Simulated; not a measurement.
# Geometry relaxation of Si₈BS₁₆ (charge +1) (part 1 of 4)

System: Si₈BS₁₆ (defect cell, 25 atoms in the cell, total charge +1).
Method: DFT PBE, scalar-relativistic, plane waves, PAW, no spin polarisation.

The structure derives from a Materials Project entry. It belongs to a series of runs on one base structure; here: B interstitial, charge +1, atoms relaxed.

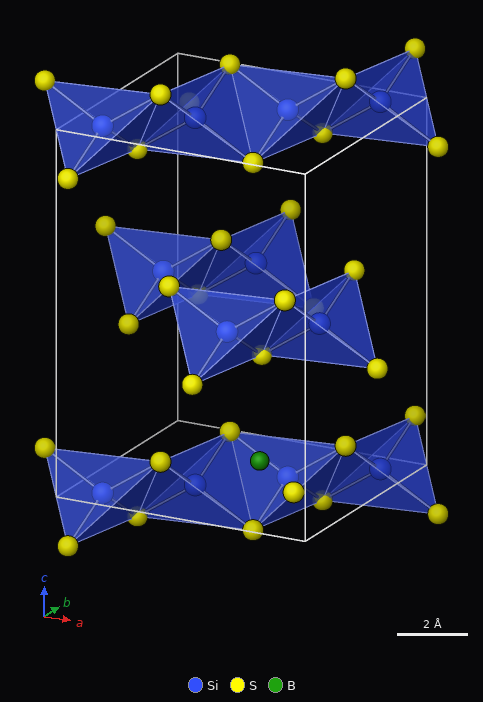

Fig. 1: The structure as given in the input (polyhedral view of the cell of the calculation, seen slightly off an axis; polyhedra are completed across the faces of the cell). An atom can appear more than once, as a periodic image.

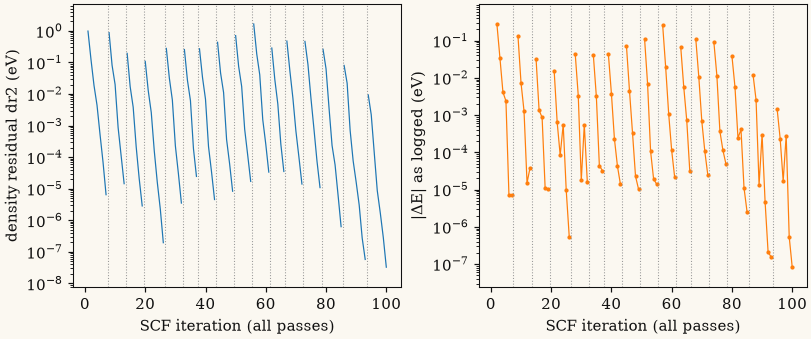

Fig. 2: Convergence of the self-consistent field: density residual dr2 and size of the energy change against the SCF iteration. The dotted lines part the SCF passes of the relaxation: geometry steps, rejected trials and re-solves on a re-selected basis. The 16 passes take 5 to 8 iterations each, 100 in all.

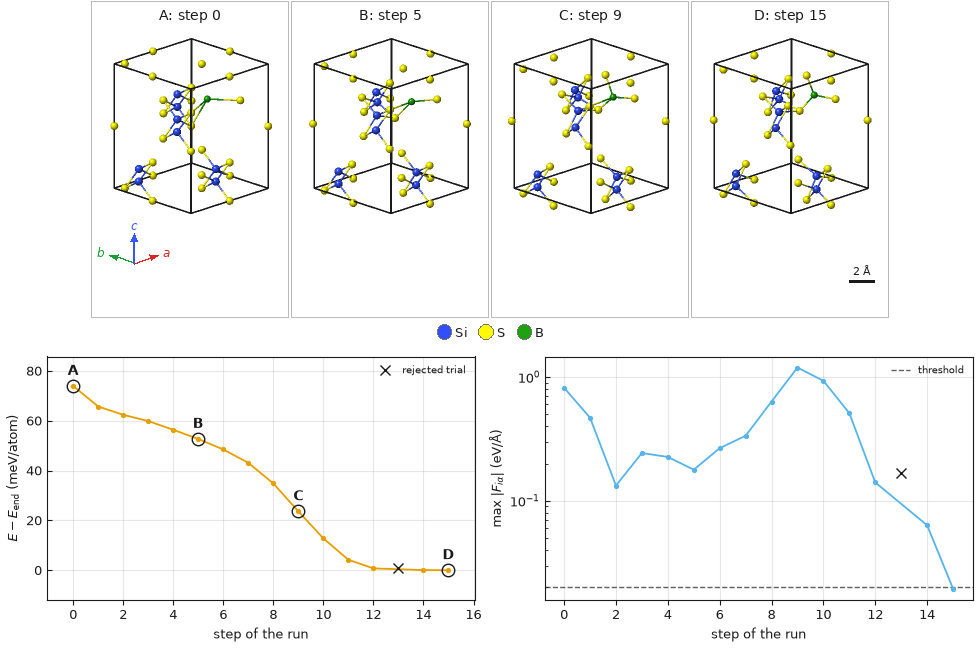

Fig. 3: Frames of the relaxation (ball-and-stick view of the cell of the calculation (origin shifted), seen at an oblique angle) above the curves, on which the letters mark them (the first geometry is step 0 here and step 1 in the log).

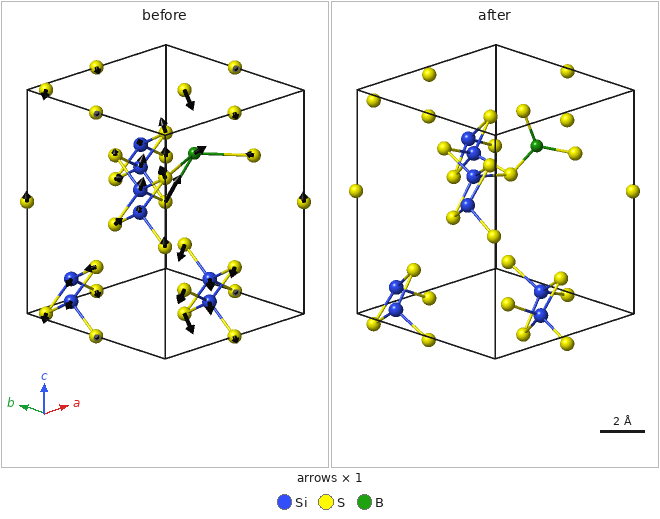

Fig. 4: Before (left) and after (right) the relaxation, at one scale (ball-and-stick view of the cell of the calculation (origin shifted), seen at an oblique angle). The black arrows give the displacements, at true length. The largest move is that of S10, 1.53 Å. By element the largest moves are S 1.53 Å, Si 0.69 Å, B 0.67 Å. The lattice vectors keep their values. Among the contacts that change: S22–B25 3.097 → 1.843 Å, S10–B25 2.826 → 1.858 Å, S13–B25 2.744 → 1.808 Å, S18–B25 2.923 → 3.700 Å. New bonds form: S10–B25 (2.83 → 1.86 Å), S13–B25 (2.74 → 1.81 Å), S22–B25 (3.10 → 1.84 Å). Among the angles that change: Si1–S10–B25 74.6° → 109.2°, Si7–S10–B25 80.0° → 109.3°, Si3–S13–B25 121.6° → 134.8°. Over 15 geometry steps the energy falls by 73.9 meV per atom. The largest force component goes from 0.82 to 0.02 eV/Å. The line search rejected the trial step at point 13 (counted from 0) and went back. (Atoms are counted from 1 in the order of the input.)

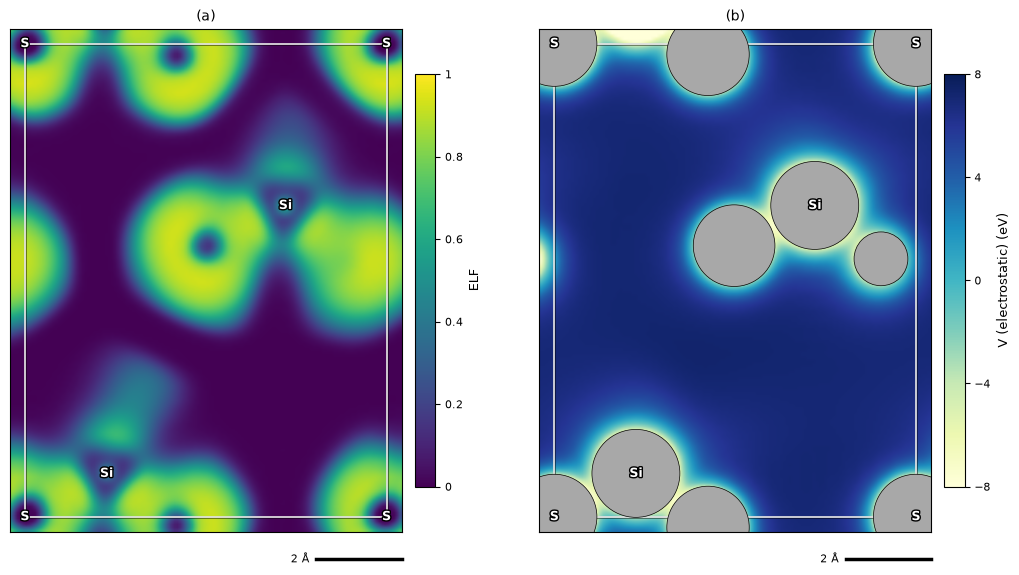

Fig. 5: (a) electron localisation function; (b) electrostatic potential (local pseudopotential plus Hartree) felt by an electron on the (100) plane of the calculation cell. Grey discs, where drawn, cover atomic cores. Atoms in the plane: Si and S. Si–S (2.17 Å): the ELF peaks at about 0.90 between the atoms (a covalent bond). Outside the cores the potential energy rises away from the atoms and is highest about 2.3 Å from the nearest atoms; outside the discs it spans about 15 eV, and its zero is arbitrary. Core electrons are frozen (PAW), so the fields are smoothed inside the atomic spheres.

The input and output of the run follow.

## Input
```yaml
crystal:
  lattice:
    - [-6.3694089842, 0.0, 5.5926732962]
    - [6.3694089842, 0.0, 5.5926732962]
    - [0.0, 11.0875936402, 0.0]
  atoms:
    - { symbol: Si, position: [0.375, 0.375, 0.0] }
    - { symbol: Si, position: [0.875, 0.375, 0.5] }
    - { symbol: Si, position: [0.875, 0.875, 0.0] }
    - { symbol: Si, position: [0.375, 0.875, 0.5] }
    - { symbol: Si, position: [0.125, 0.125, 0.0] }
    - { symbol: Si, position: [0.625, 0.125, 0.5] }
    - { symbol: Si, position: [0.625, 0.625, 0.0] }
    - { symbol: Si, position: [0.125, 0.625, 0.5] }
    - { symbol: S, position: [0.0907193284, 0.4092806716, 0.3960278357] }
    - { symbol: S, position: [0.5907193284, 0.4092806716, 0.8960278357] }
    - { symbol: S, position: [0.5907193284, 0.9092806716, 0.3960278357] }
    - { symbol: S, position: [0.0907193284, 0.9092806716, 0.8960278357] }
    - { symbol: S, position: [0.9092806716, 0.0907193284, 0.1039721643] }
    - { symbol: S, position: [0.4092806716, 0.0907193284, 0.6039721643] }
    - { symbol: S, position: [0.4092806716, 0.5907193284, 0.1039721643] }
    - { symbol: S, position: [0.9092806716, 0.5907193284, 0.6039721643] }
    - { symbol: S, position: [0.8407193284, 0.1592806716, 0.6039721643] }
    - { symbol: S, position: [0.3407193284, 0.1592806716, 0.1039721643] }
    - { symbol: S, position: [0.3407193284, 0.6592806716, 0.6039721643] }
    - { symbol: S, position: [0.8407193284, 0.6592806716, 0.1039721643] }
    - { symbol: S, position: [0.1592806716, 0.3407193284, 0.8960278357] }
    - { symbol: S, position: [0.6592806716, 0.3407193284, 0.3960278357] }
    - { symbol: S, position: [0.6592806716, 0.8407193284, 0.8960278357] }
    - { symbol: S, position: [0.1592806716, 0.8407193284, 0.3960278357] }
    - { symbol: B, position: [0.6771194963, 0.2873271218, 0.1203437367] }
total_charge: 1
basis:
  ecutwfc: 420
  xc_grid: 2
kpoints:
  mp_grid: { grid: [2, 2, 2], shift: [0.5, 0.5, 0.5] }
hamiltonian:
  xc: pbe
scf:
  occupations: { method: gaussian, width: 0.02 }
output:
  forces: true
  stress: false
  eigenvalues: true
  write_density: true
  write_potential: true
  elf: true
  volumetric_format: npy
relax:
  adjacent_minimum: "off"
  f_tol: 0.02
  max_steps: 60
```

Command:
```bash
dft run input.yaml --threads 4 --pin off --max-ram 8192MiB --backend cpu --events-out ev --progress --plain --runs-dir out
```

## What the program printed
```
Engine: dft, x86_64-unknown-linux-gnu
Pseudopotentials: kind: paw
Pseudopotential: Si, paw, valence charge 4, recommended cutoff 420 eV (normal), Si.paw
Pseudopotential: S, paw, valence charge 6, recommended cutoff 420 eV (normal), S.paw
Pseudopotential: B, paw, valence charge 3, recommended cutoff 420 eV (normal), B.paw
Functional definition: PBE
  parameter kappa = 0.804
  parameter beta = 0.06672455060314922
  exchange = pbe_x(kappa = kappa, mu = beta*pi^2/3)
  correlation = pbe_c(beta = beta)
Crystal: 25 atoms, lattice volume = 789.925 Å³
Basis set: ecut = 420 eV, 15463 PW (Γ), exchange–correlation on 120×120×150 points (8 copies of the dense FFT grid, shifted against one another)
Bands: 90, of which v1, the nominal top of the filled ones, is band 65 counted from 1 (64 counted from 0)
Symmetry: 1 space group operations
Space group: P1 (ITA 1), of the structure as read, at distance tolerance 9.2e-5 Å
k-points: 4 of 8 (time reversal used)
Non-local potential: Si, projectors of the file, l = 0: 2, l = 1: 2, l = 2: 2
Non-local potential: S, projectors of the file, l = 0: 2, l = 1: 2, l = 2: 2
Non-local potential: B, projectors of the file, l = 0: 2, l = 1: 2, l = 2: 1
PAW form: soft (Blöchl's): semilocal exchange-correlation on the pseudo side does not see the compensation charge
PAW one-centre angular grid: Si, 110 points (default); XC on 64 Gauss nodes
PAW one-centre angular grid: S, 110 points (default); XC on 64 Gauss nodes
PAW one-centre angular grid: B, 110 points (default); XC on 64 Gauss nodes
Initial density: superposition of atomic densities (neutral atoms scaled as one to the charged cell's electrons: chi_scale 0, normalization atom), corrected by the library's trained network
Initial wavefunctions: pseudopotential atomic-orbital guess
Functional: x = pbe(κ = 0.804, μ = 0.2195149727645171), c = pbe(β = 0.06672455060314922)
SCF iter   1: F=—  HF=-19688.707636 eV  |F-HF|=—  |Δ(HF+E_count)|=         —  Δρ=5.33e-3  dr2=9.87e-1  ethr=1.77e-3  ⟨swp⟩=7.8  Hψ=1917  notcnv=0  defer=15
preconditioner: auto → Resta (q_TF=auto, 2.020 Å⁻¹)  ε∞=3.4  [insulator: Δε(μ)=1.928 eV  Ē_g=9.809 eV  σ=0.020 eV  W_gap=1.00  n_scr=112 (ndim 8)  ℏωp=15.1 eV  f_vac=0.181  D(μ)=0.00/eV (n_scr^D=0)  ε∞_Penn≈3.4]
SCF iter   2: F=—  HF=-19688.427870 eV  |F-HF|=—  |Δ(HF+E_count)|=   2.80e-1  Δρ=1.99e-3  dr2=1.24e-1  ethr=7.59e-4  ⟨swp⟩=3.0  Hψ=530  notcnv=0  defer=63
SCF iter   3: F=—  HF=-19688.393069 eV  |F-HF|=—  |Δ(HF+E_count)|=   3.48e-2  Δρ=8.49e-4  dr2=1.87e-2  ethr=9.55e-5  ⟨swp⟩=3.5  Hψ=522  notcnv=0  defer=70
SCF iter   4: F=—  HF=-19688.388926 eV  |F-HF|=—  |Δ(HF+E_count)|=   4.14e-3  Δρ=3.88e-4  dr2=4.44e-3  ethr=1.44e-5  ⟨swp⟩=3.8  Hψ=547  notcnv=0  defer=70
SCF iter   5: F=—  HF=-19688.386535 eV  |F-HF|=—  |Δ(HF+E_count)|=   2.39e-3  Δρ=1.56e-4  dr2=5.26e-4  ethr=3.41e-6  ⟨swp⟩=2.0  Hψ=512  notcnv=0  defer=72
SCF iter   6: F=—  HF=-19688.386528 eV  |F-HF|=—  |Δ(HF+E_count)|=   6.95e-6  Δρ=5.79e-5  dr2=6.91e-5  ethr=4.05e-7  ⟨swp⟩=2.0  Hψ=456  notcnv=0  defer=72
SCF iter   7: F=-19688.386535 eV  HF=-19688.386535 eV  |F-HF|=4.63e-7  |Δ(HF+E_count)|=   7.02e-6  Δρ=1.90e-5  dr2=6.49e-6  ethr=7.69e-9  ⟨swp⟩=21.5  Hψ=4088  notcnv=0
SCF 1 converged in 7 iterations: F = -19688.386535 eV  dr2 = 6.49e-6
  greatest PAW one-centre occupation: 0.869 electrons in one spin orbital (limit 2), on the S atom at site 9 (counted from 0), in its partial waves of l = 0
relax step   1: F+E_penalty+E_count = -19688.38653455 eV  Δ(F+E_penalty+E_count) = +0.000e0 eV  max|allowed force component| = 8.187e-1 eV/Å  Δτ_max = 0.0000 Å  (7 SCF iters, dr2 threshold 1.00e-5 eV, accepted)
Initial density: handed on by an earlier stage of this run
Initial wavefunctions: those handed on with the density
iter 1 solved again at ethr=6.82e-4 eV; its pass at ethr=3.10e-3 eV (dr2=8.86e-1 eV) is discarded
SCF iter   1: F=—  HF=-19688.732438 eV  |F-HF|=—  |Δ(HF+E_count)|=         —  Δρ=9.05e-3  dr2=8.82e-1  ethr=6.82e-4  ⟨swp⟩=1.5  Hψ=1552  notcnv=0  defer=74
preconditioner: auto → Resta (q_TF=auto, 2.020 Å⁻¹)  ε∞=3.4  [insulator: Δε(μ)=0.855 eV  Ē_g=9.672 eV  σ=0.020 eV  W_gap=1.00  n_scr=112 (ndim 8)  ℏωp=15.1 eV  f_vac=0.198  D(μ)=0.00/eV (n_scr^D=0)  ε∞_Penn≈3.4]
SCF iter   2: F=—  HF=-19688.601162 eV  |F-HF|=—  |Δ(HF+E_count)|=   1.31e-1  Δρ=3.95e-3  dr2=8.11e-2  ethr=6.79e-4  ⟨swp⟩=3.0  Hψ=454  notcnv=0  defer=74
SCF iter   3: F=—  HF=-19688.593772 eV  |F-HF|=—  |Δ(HF+E_count)|=   7.39e-3  Δρ=2.00e-3  dr2=2.01e-2  ethr=6.24e-5  ⟨swp⟩=2.5  Hψ=474  notcnv=0  defer=74
SCF iter   4: F=—  HF=-19688.592480 eV  |F-HF|=—  |Δ(HF+E_count)|=   1.29e-3  Δρ=2.20e-4  dr2=8.72e-4  ethr=1.54e-5  ⟨swp⟩=2.0  Hψ=576  notcnv=0  defer=74
SCF iter   5: F=—  HF=-19688.592495 eV  |F-HF|=—  |Δ(HF+E_count)|=   1.51e-5  Δρ=8.03e-5  dr2=1.12e-4  ethr=6.71e-7  ⟨swp⟩=2.0  Hψ=538  notcnv=0  defer=74
SCF iter   6: F=-19688.592533 eV  HF=-19688.592534 eV  |F-HF|=9.52e-7  |Δ(HF+E_count)|=   3.86e-5  Δρ=2.72e-5  dr2=1.45e-5  ethr=3.22e-8  ⟨swp⟩=21.8  Hψ=3929  notcnv=0
SCF 2 converged in 6 iterations: F = -19688.592533 eV  dr2 = 1.45e-5
[... from here on the iterations of each SCF are left out, up to the last one ...]
relax step   2: F+E_penalty+E_count = -19688.59253257 eV  Δ(F+E_penalty+E_count) = -2.060e-1 eV  max|allowed force component| = 4.690e-1 eV/Å  Δτ_max = 0.1926 Å  (6 SCF iters, dr2 threshold 4.19e-5 eV, accepted)
preconditioner: auto → Resta (q_TF=auto, 2.020 Å⁻¹)  ε∞=3.4  [insulator: Δε(μ)=1.152 eV  Ē_g=9.714 eV  σ=0.020 eV  W_gap=1.00  n_scr=112 (ndim 8)  ℏωp=15.1 eV  f_vac=0.200  D(μ)=0.00/eV (n_scr^D=0)  ε∞_Penn≈3.4]
SCF 3 converged in 6 iterations: F = -19688.675839 eV  dr2 = 2.86e-6
relax step   3: F+E_penalty+E_count = -19688.67583861 eV  Δ(F+E_penalty+E_count) = -8.331e-2 eV  max|allowed force component| = 1.329e-1 eV/Å  Δτ_max = 0.1914 Å  (6 SCF iters, dr2 threshold 1.38e-5 eV, accepted)
preconditioner: auto → Resta (q_TF=auto, 2.020 Å⁻¹)  ε∞=3.4  [insulator: Δε(μ)=1.388 eV  Ē_g=9.735 eV  σ=0.020 eV  W_gap=1.00  n_scr=112 (ndim 8)  ℏωp=15.1 eV  f_vac=0.203  D(μ)=0.00/eV (n_scr^D=0)  ε∞_Penn≈3.4]
SCF 4 converged in 7 iterations: F = -19688.738452 eV  dr2 = 1.96e-7
relax step   4: F+E_penalty+E_count = -19688.73845228 eV  Δ(F+E_penalty+E_count) = -6.261e-2 eV  max|allowed force component| = 2.434e-1 eV/Å  Δτ_max = 0.1952 Å  (7 SCF iters, dr2 threshold 1.42e-6 eV, accepted)
preconditioner: auto → Resta (q_TF=auto, 2.020 Å⁻¹)  ε∞=3.4  [insulator: Δε(μ)=1.545 eV  Ē_g=9.747 eV  σ=0.020 eV  W_gap=1.00  n_scr=112 (ndim 8)  ℏωp=15.1 eV  f_vac=0.209  D(μ)=0.00/eV (n_scr^D=0)  ε∞_Penn≈3.4]
SCF 5 converged in 6 iterations: F = -19688.826019 eV  dr2 = 3.52e-6
relax step   5: F+E_penalty+E_count = -19688.82601862 eV  Δ(F+E_penalty+E_count) = -8.757e-2 eV  max|allowed force component| = 2.262e-1 eV/Å  Δτ_max = 0.1954 Å  (6 SCF iters, dr2 threshold 4.75e-6 eV, accepted)
preconditioner: auto → Resta (q_TF=auto, 2.020 Å⁻¹)  ε∞=3.4  [insulator: Δε(μ)=1.714 eV  Ē_g=9.775 eV  σ=0.020 eV  W_gap=1.00  n_scr=112 (ndim 8)  ℏωp=15.1 eV  f_vac=0.213  D(μ)=0.00/eV (n_scr^D=0)  ε∞_Penn≈3.4]
SCF 6 converged in 5 iterations: F = -19688.918208 eV  dr2 = 2.46e-5
relax step   6: F+E_penalty+E_count = -19688.91820798 eV  Δ(F+E_penalty+E_count) = -9.219e-2 eV  max|allowed force component| = 1.784e-1 eV/Å  Δτ_max = 0.1947 Å  (5 SCF iters, dr2 threshold 4.42e-5 eV, accepted)
preconditioner: auto → Resta (q_TF=auto, 2.020 Å⁻¹)  ε∞=3.4  [insulator: Δε(μ)=1.897 eV  Ē_g=9.803 eV  σ=0.020 eV  W_gap=1.00  n_scr=112 (ndim 8)  ℏωp=15.1 eV  f_vac=0.219  D(μ)=0.00/eV (n_scr^D=0)  ε∞_Penn≈3.4]
SCF 7 converged in 6 iterations: F = -19689.023518 eV  dr2 = 4.56e-6
```

Cost: the PBE relaxation behind this (25 atoms in its input) needed 2.4 min on 4 threads of Intel Xeon Platinum 8488C (Sapphire Rapids), with a peak memory of 1.7 GiB. The host was shared, so the time is rough. The program was a development build.
